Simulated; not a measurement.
# The vacancy V_S in ZnS (F-43m) at charge +2, part 2 of 2

Aim: the structure, spin and electronic states of V_S in ZnS (F-43m) with charge +2. The model is a cell of 54 host atoms with 1 S taken out.

Plane-wave PAW DFT, r2SCAN; relaxation and single points of a defect supercell at fixed charge in a uniform background.

So far: The structure; Geometry, r2SCAN.

**2. Geometry, r2SCAN (continued)**

Level of this step: plane-wave PAW DFT, r2SCAN; relaxation of all atoms of a defect supercell at fixed charge in a uniform background; PAW set soft_1.

The steps of the relaxation:

| step | energy less that of the first step (eV) | largest force component (eV/Å) |
| --- | --- | --- |
| 1 | 0.0000 | 1.2270 |
| 2 | -1.2226 | 0.7797 |
| 3 | -1.9241 | 0.2624 |
| 4 | -2.0288 | 0.1100 |
| 5 | -2.0338 | 0.0331 |
| 6 | -2.0327 | 0.0512 |
| 7 | -2.0345 | 0.0221 |
| 8 | -2.0349 | 0.0023 |

Relaxation step 6 was tried and not accepted.

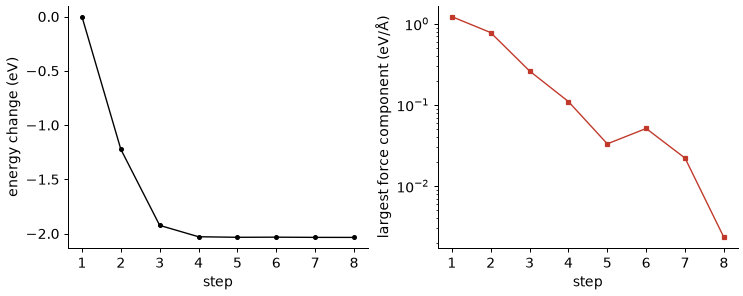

Energy and largest force along the relaxation.

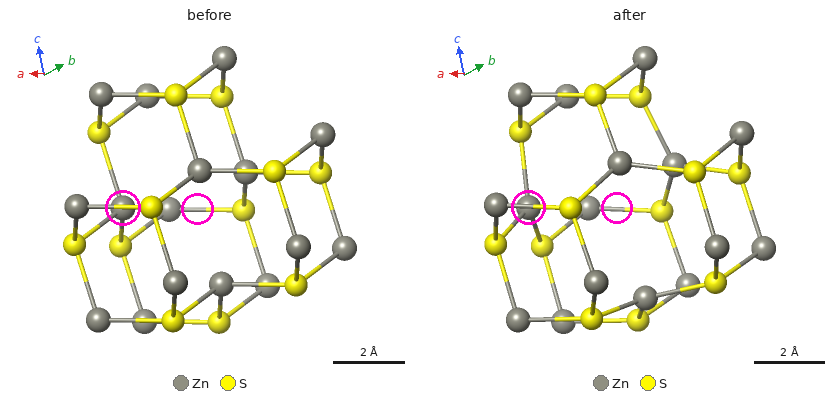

Before and after: the atoms that start within 5 Å of the centre. Zn28, which moves most, is ringed if it is among them. A ring with no atom in it marks the empty centre.

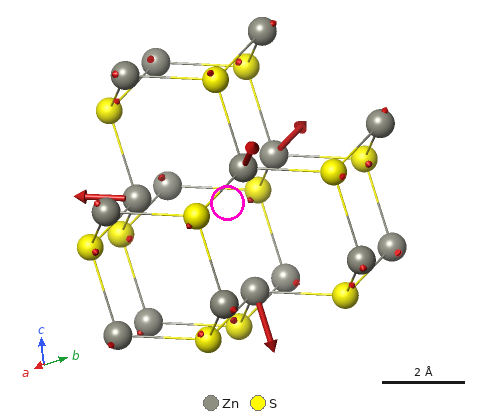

Displacements in the relaxation from the typed sites near the centre, exaggerated, the mean shift taken out; the longest in the cell stands for 0.45 Å. A ring marks the centre wherever it is empty.

The atoms that moved most (Å, from the sites as typed, ahead of the random displacement, the mean shift of all atoms taken out):

| atom | dx | dy | dz | length |
| --- | --- | --- | --- | --- |
| Zn28 | -0.262 | 0.256 | -0.262 | 0.450 |
| Zn16 | 0.255 | -0.261 | -0.262 | 0.450 |
| Zn32 | -0.261 | -0.262 | 0.256 | 0.450 |
| Zn34 | 0.256 | 0.256 | 0.256 | 0.443 |
| Zn10 | 0.004 | 0.004 | -0.053 | 0.054 |
| Zn14 | 0.005 | -0.053 | 0.004 | 0.054 |
| Zn26 | -0.053 | 0.004 | 0.004 | 0.053 |
| Zn20 | -0.012 | 0.009 | 0.049 | 0.051 |

The largest force component ends at 0.0023 eV/Å, within the tolerance of 0.02 eV/Å. The energy fell by 2.03 eV, counted from the randomly displaced start.

The atoms nearest to the centre after the run:

| atom | distance (Å) |
| --- | --- |
| Zn34 | 2.705 |
| Zn32 | 2.714 |
| Zn28 | 2.715 |
| Zn16 | 2.715 |
| S25 | 3.695 |
| S51 | 3.695 |
| S6 | 3.695 |
| S27 | 3.696 |
| S13 | 3.696 |
| S21 | 3.696 |
| S47 | 3.696 |
| S15 | 3.697 |
| S11 | 3.697 |
| S8 | 3.700 |
| S4 | 3.701 |
| S45 | 3.701 |

**3. Levels and charges at this geometry**

Defect states can disperse in a cell of this size, so the energy is taken again at a 2×2×2 shifted mesh, on the relaxed structure. This run also reports how far each state near the gap is spread.

The sampling is now a 2×2×2 shifted mesh.

qp2.point/input.yaml

```yaml
crystal:
  checkpoint: "../qp2.relax.run"
  host: checkpoint
total_charge: 2
basis:
  ecutwfc: 500
  xc_grid: 2
hamiltonian:
  xc: r2scan
  pseudopotentials: { kind: paw, paw: { folder: soft_1 } }
kpoints:
  mp_grid: { grid: [2, 2, 2], shift: [0.5, 0.5, 0.5] }
scf:
  occupations: { method: fermi_dirac, width: 0.01 }
  max_iter: 80
output:
  forces: true
  eigenvalues: true
  charged_corrections:
    epsilon: 6.09
    static_epsilon: 9.21
    defect_position: [0.25, 0.583333, 0.583333]
  eigenstates: { localisation: true }
  populations: true
  band_densities: [{ bands: [v1, v1] }, { bands: [c1, c1] }]
  write_density: true
  write_potential: true
  volumetric_format: npy
checkpoint:
  read: "../qp2.relax.run"
  write: "../qp2.point.run"
  compress: false
  write_wavefunctions: false
  write_every: 100000
```

Run with:

```sh
$ dft run input.yaml --threads 4 --pin off --max-ram 15073MiB --backend cpu --events-out ev --progress --plain --runs-dir out
```

Numbers of over 12 decimals in the logs are rounded to 6 here.

Log:

```text
[...]
crystal.checkpoint: the structure is that of <dir>, a `relax` run, at its step 8: its result, under r2scan at a charge of 2 e; 53 atoms read, 0 with a starting moment; crystal.structure_sha256 for this input is
[...]
Crystal: 53 atoms, lattice volume = 964.858 Å³
Basis set: ecut = 500 eV, 24357 PW (Γ), exchange–correlation on 162×162×162 points (8 copies of the dense FFT grid, shifted against one another)
Bands: 292, of which v1, the nominal top of the filled ones, is band 239 counted from 1 (238 counted from 0)
Symmetry: 1 space group operations
[...]
k-points: 4 of 8 (time reversal used)
[...]
Stability of the state it starts from, as read at its close in the unpolarized treatment: not read negative (Ritz values of 1 − χ₀K, real part plus size of imaginary part, from 1.1 to 1.9, by its mixing steps under no symmetry)
[...]
SCF iter   9: F=-113406.660496 eV  HF=-113406.660496 eV  |F-HF|=1.32e-8  |Δ(HF+E_count)|=   2.33e-8  Δρ=1.17e-6  dr2=4.30e-8  dr2_τ=7.29e-10  ethr=2.09e-11  ⟨swp⟩=18.8  Hψ=11465  notcnv=0
SCF 1 converged in 9 iterations: F = -113406.660496 eV  dr2 = 4.30e-8
[...]
SCF converged after 9 iterations
Free energy (F): -113406.660496 eV
[...]
Internal energy: -113406.660496 eV  (E = F + TS)
E sigma→0 (E₀):  -113406.660496 eV
Fermi energy:    7.659175 eV
[...]
--- Forces (eV/Å), atoms counted from 1 ---
  atom   1  Zn     0.02264247     0.03023304     0.02980065
  atom   2  S     -0.02339034    -0.03110552    -0.03001931
  [... 3 atoms left out ...]
  atom   6  S      0.02484450    -0.04391368    -0.04591444
  [... 6 atoms left out ...]
  atom  13  S      0.02298093    -0.04537668    -0.04479012
  [... 2 atoms left out ...]
  atom  16  Zn     0.01601244     0.01363068     0.01388748
  [... 4 atoms left out ...]
  atom  21  S     -0.04650932    -0.04553523     0.02440323
  [... 3 atoms left out ...]
  atom  25  S     -0.04577666     0.02358102    -0.04406009
  [... 1 atom left out ...]
  atom  27  S     -0.06262520    -0.00687896    -0.00629824
  atom  28  Zn     0.01380585     0.01574540     0.01305332
  [... 3 atoms left out ...]
  atom  32  Zn     0.01399442     0.01267431     0.01605251
  [... 1 atom left out ...]
  atom  34  Zn     0.00414242     0.00323262     0.00292616
  [... 16 atoms left out ...]
  atom  51  S     -0.04443003    -0.04678237     0.02508973
  [... 2 atoms left out ...]
  max |Σ_I F_I| component: 1.87e-4 eV/Å
--- Charged-cell corrections in eV (Makov–Payne, q = +2.000 e, ε = 6.090 of the electrons, 9.210 with the ions) ---
[...]
E_corr1          = +1.382239  (monopole, q²α_M/2εL)
  F Makov-Payne    = n/a  (the rows are of the electrons' constant alone; dft place-levels tells what screens the charge)
[...]
--- Band table (eV) ---
[...]
[... further k-points left out ...]
--- Löwdin populations: 53 sites ---
  site symbol       q [e]
     0     Zn     10.6470
     1      S      7.1209
  [... 3 atoms left out ...]
     5      S      7.1091
  [... 6 atoms left out ...]
    12      S      7.1091
  [... 2 atoms left out ...]
    15     Zn     10.6914
  [... 4 atoms left out ...]
    20      S      7.1091
  [... 3 atoms left out ...]
    24      S      7.1091
  [... 1 atom left out ...]
    26      S      7.1092
    27     Zn     10.6914
  [... 3 atoms left out ...]
    31     Zn     10.6914
  [... 1 atom left out ...]
    33     Zn     10.6908
  [... 16 atoms left out ...]
    50      S      7.1091
  [... 2 atoms left out ...]
  spilling = 0.011097 (of n_electrons = 478.000000)
--- Band densities, each state counted as filled ---
  window                                       electrons  max residual (eV)  cut levels
  bands: [v1, v1]                               2.000000             1.0e-9           1
  bands: [c1, c1]                               2.000000             4.9e-4           0
```

Run time: 2.5 min. Hardware: 4 threads of Arm Neoverse V2, shared host; peak memory 6.1 GiB; 9.6 min of CPU time.

Under r2SCAN at a 2×2×2 shifted mesh the largest force component on this structure is 0.06 eV/Å.

States next to the filling edge at the first k-point, on the run's own zero (eigenstates.tsv). The participation number counts the atoms that a state is spread over, of 53; bands count from 0.

| spin | band | energy (eV) | occupation | participation | largest share on | share |
| --- | --- | --- | --- | --- | --- | --- |
| both | 233 | 5.850 | 2.00 | 39.3 | S6 | 0.04 |
| both | 234 | 6.048 | 2.00 | 36.5 | S37 | 0.05 |
| both | 235 | 6.052 | 2.00 | 41.3 | S53 | 0.04 |
| both | 236 | 6.052 | 2.00 | 41.3 | S31 | 0.04 |
| both | 237 | 6.537 | 2.00 | 36.7 | S53 | 0.04 |
| both | 238 | 6.537 | 2.00 | 36.7 | S31 | 0.04 |
| both | 239 | 8.775 | 0.00 | 10.6 | Zn16 | 0.15 |
| both | 240 | 10.107 | 0.00 | 44.2 | Zn34 | 0.05 |
| both | 241 | 10.594 | 0.00 | 27.3 | Zn34 | 0.13 |
| both | 242 | 10.632 | 0.00 | 40.7 | Zn32 | 0.06 |
| both | 243 | 10.632 | 0.00 | 40.7 | Zn16 | 0.06 |

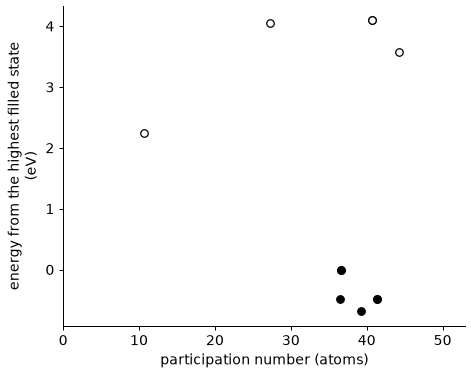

States next to the filling edge at the first k-point: energy against spread. Filled marks are occupied, open marks empty.

Under r2SCAN at the first k-point of a 2×2×2 shifted mesh, the highest filled state is spread over 37 of 53 atoms, and the lowest empty one, 2.24 eV above it, is spread over 11 of 53 atoms.

Löwdin populations of the atoms near the centre, and their excess over far atoms of the same element, which can also hold differences between inequivalent host sites (the log counts sites from 0):

| atom | distance from the centre (Å) | electrons | excess |
| --- | --- | --- | --- |
| Zn34 | 2.70 | 10.691 | 0.038 |
| Zn32 | 2.71 | 10.691 | 0.038 |
| Zn28 | 2.71 | 10.691 | 0.038 |
| Zn16 | 2.72 | 10.691 | 0.038 |
| S25 | 3.69 | 7.109 | -0.012 |
| S51 | 3.69 | 7.109 | -0.012 |
| S6 | 3.69 | 7.109 | -0.012 |
| S27 | 3.70 | 7.109 | -0.012 |

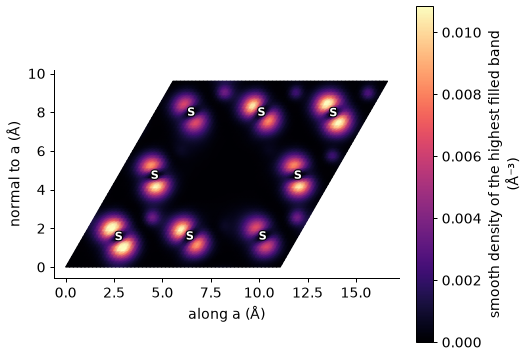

Smooth density of the highest filled band in the ac plane at fractional y = 0.583, through the centre, with atoms of S within 0.45 Å of it.

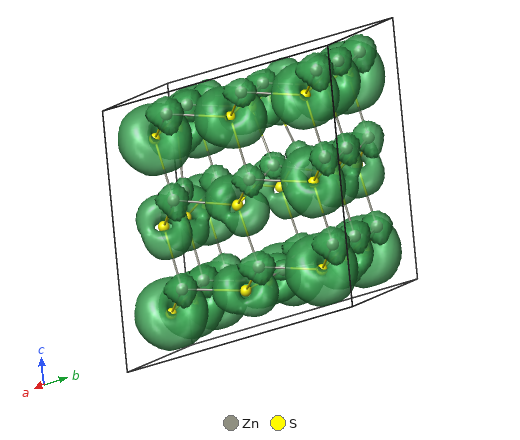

Surface of smooth density of the highest filled band = 0.0041 Å⁻³, which holds about 70 % of the integral of its size.

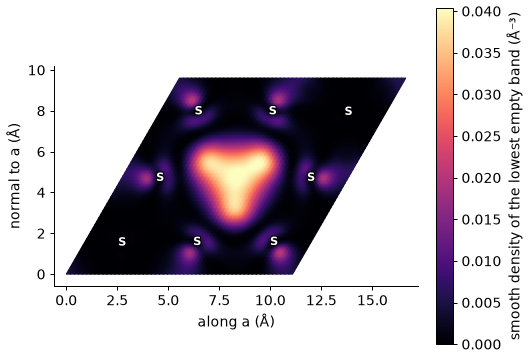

Smooth density of the lowest empty band in the ac plane at fractional y = 0.583, through the centre, with atoms of S within 0.45 Å of it.

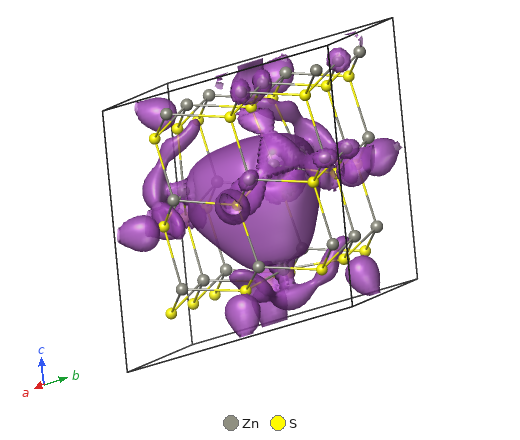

Surface of smooth density of the lowest empty band = 0.0057 Å⁻³, which holds about 70 % of the integral of its size.

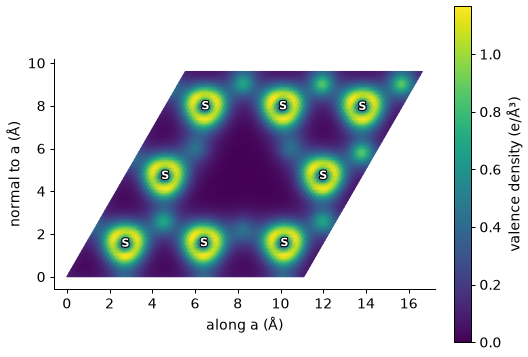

Valence density in the ac plane at fractional y = 0.583, through the centre, with atoms of S within 0.45 Å of it. It is the smooth field of the valence electrons, not physical close to the nuclei.

From the caveats of place-levels on the r2SCAN run of this state at a 2×2×2 shifted mesh, each cut to its opening words:

- charge +2: its alignment with the host at atomic sites is doubtful: the mean over the far sites moves by -0.1392 eV from their farther parts to their nearer, more than [...]

**4. What came out**

```yaml
charge: +2
total_moment: none, the run has no spin polarisation
energy_gained_in_the_first_finished_relaxation_of_this_state_as_set_up: 2.03 eV, from the randomly displaced start
largest_displacement_from_the_ideal_sites: 0.45 Å
atoms_nearest_to_the_centre: Zn 2.70, Zn 2.71, Zn 2.71, Zn 2.72, S 3.69, S 3.69, S 3.69, S 3.70, S 3.70, S 3.70, S 3.70, S 3.70, S 3.70, S 3.70 Å
correction_by_place_levels_image_charge_and_alignment_r2scan: 0.34 eV
highest_filled_state_at_the_first_k_point: spread over 37 of 53 atoms
lowest_empty_state_at_the_first_k_point: 2.24 eV above it, spread over 11 of 53 atoms
```

At charge +2 the cell relaxes by 2.03 eV from its start (a figure that depends in part on that start) in its first finished relaxation; after the last one (r2SCAN) atoms stand up to 0.45 Å from the ideal sites; at the first k-point the highest filled state is spread over 37 of 53 atoms and the lowest empty one lies 2.24 eV above it. place-levels (r2SCAN) holds charge +2 at 0 μB, and puts (+2/+1) at 0.77 eV (no change of the lowest state) above the valence top, with a gap of 3.13 eV. The energy fell by 2.035 eV from the randomly displaced start; against the sites as typed, Zn28 ends farthest off, by 0.45 Å, once the mean shift is taken out. Against a neutral run at the same places, place-levels reads the difference in charge as narrow (0.72 Å where it is widest against the cell, wide from 1.57 Å); the carrier so read can be that of either run. Keep in mind: r2SCAN makes the gap too small and tends to spread out bound carriers.

[Logs are printed without paths, hosts, clocks, repeated set-up lines and the standing remarks that a program may print on its own settings, such as how far it seeks lower states.]

[Hosts, paths, dates, database ids (printed as entryN), source tags and the programs' standing remarks are cut or masked in the printed files.]

[A defect's name tells the site on which it was built; relaxed atoms can leave that site.]

[For some hosts the program warned that the k-mesh of the response run may be too coarse for force constants and the static dielectric constant; such warnings are not shown here.]
